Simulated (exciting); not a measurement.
Consider ThSO, space group P4/nmm.

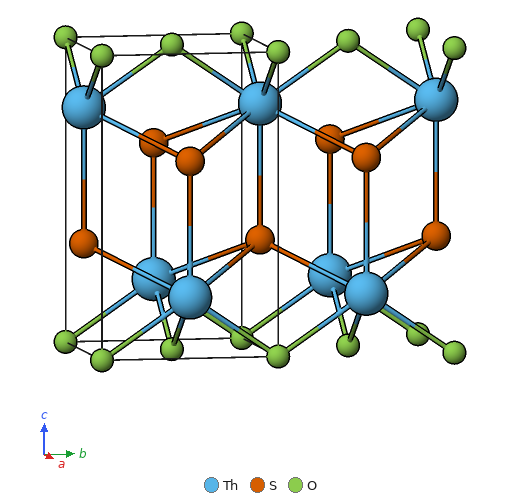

The structure (thorium blue, sulfur orange, oxygen green). 1×2×1 cells are drawn. Some periodic images of atoms are drawn too.

```xyz
6
Lattice="3.9630 0.0000 0.0000 0.0000 3.9630 0.0000 0.0000 0.0000 6.7460" Properties=species:S:1:pos:R:3 pbc="T T T"
Th    1.9815    0.0000    5.3968
Th    0.0000    1.9815    1.3492
S     1.9815    0.0000    2.3813
S     0.0000    1.9815    4.3647
O     1.9815    1.9815    0.0000
O     0.0000    0.0000    0.0000
```

Absorber: atom 5, with 4 Th at 2.40 Å (tetrahedral, site symmetry -4m2). Method: exciting, all-electron LAPW+lo, LDA, exchange and screened direct term (singlet BSE), 3×3×2 shifted k points, 60 conduction bands, |G+q| up to 3 bohr⁻¹, full RPA screening with nempty = 91, Lorentzian half width 0.45 eV.

Q: What does the O K spectrum look like, and is there a bound core exciton?

Bound core exciton? Undecided on this mesh: the first bright state (over 5 % of the brightest) lies at 0.07 eV from the Kohn–Sham onset and at -0.35 eV from the lowest bare transition of its own mesh; weaker or dark states reach down to -0.04 eV. Maxima (height): 1.7 eV (0.96), 4.8 eV (1.00), 10.9 eV (0.28), 15.3 eV (0.25) and 18.9 eV (0.25).

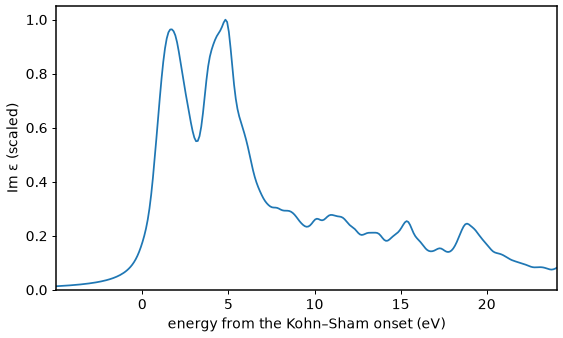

Energy from the Kohn–Sham onset, core level to the lowest empty state found on the meshes used; Im ε in relative units.

With 18 k points the binding energies are rough, and fine structure above the first lines is partly noise of the mesh. The kernel cutoff is low for a compact core orbital, so the effect of exchange is a lower bound. The zero comes from the unshifted 4×4×2 ground-state mesh; it is exact only where the band minimum lies on that mesh. The Kohn–Sham onset, 503 eV, is no photon energy: the scale needs a rigid shift. Bands and screening come from semilocal DFT, whose small gap overscreens. Vibrations and energy-dependent lifetimes are left out. The structure is a published determination, not relaxed.

Wall times of the underlying runs (exciting, LDA, LAPW, ThSO, 6 atoms), all on 4 MPI ranks of Arm Neoverse V2, shared host:

| run | k-mesh | empty bands | wall time |
| --- | --- | --- | --- |
| SCF | 4×4×2 | – | 70 s |
| core-level BSE | 3×3×2 | 60 | 9.1 min |

Each time is that of one step. Some steps read the files of earlier runs, which need not all be listed here.

[Banner, clock and machine lines of the logs are left out without a mark of their own.]

[Logs are printed without paths, hosts, clocks, repeated set-up lines and the standing remarks that a program may print on its own settings, such as how far it seeks lower states.]

[Hosts, paths, dates, database ids (printed as entryN), source tags and the programs' standing remarks are cut or masked in the printed files.]
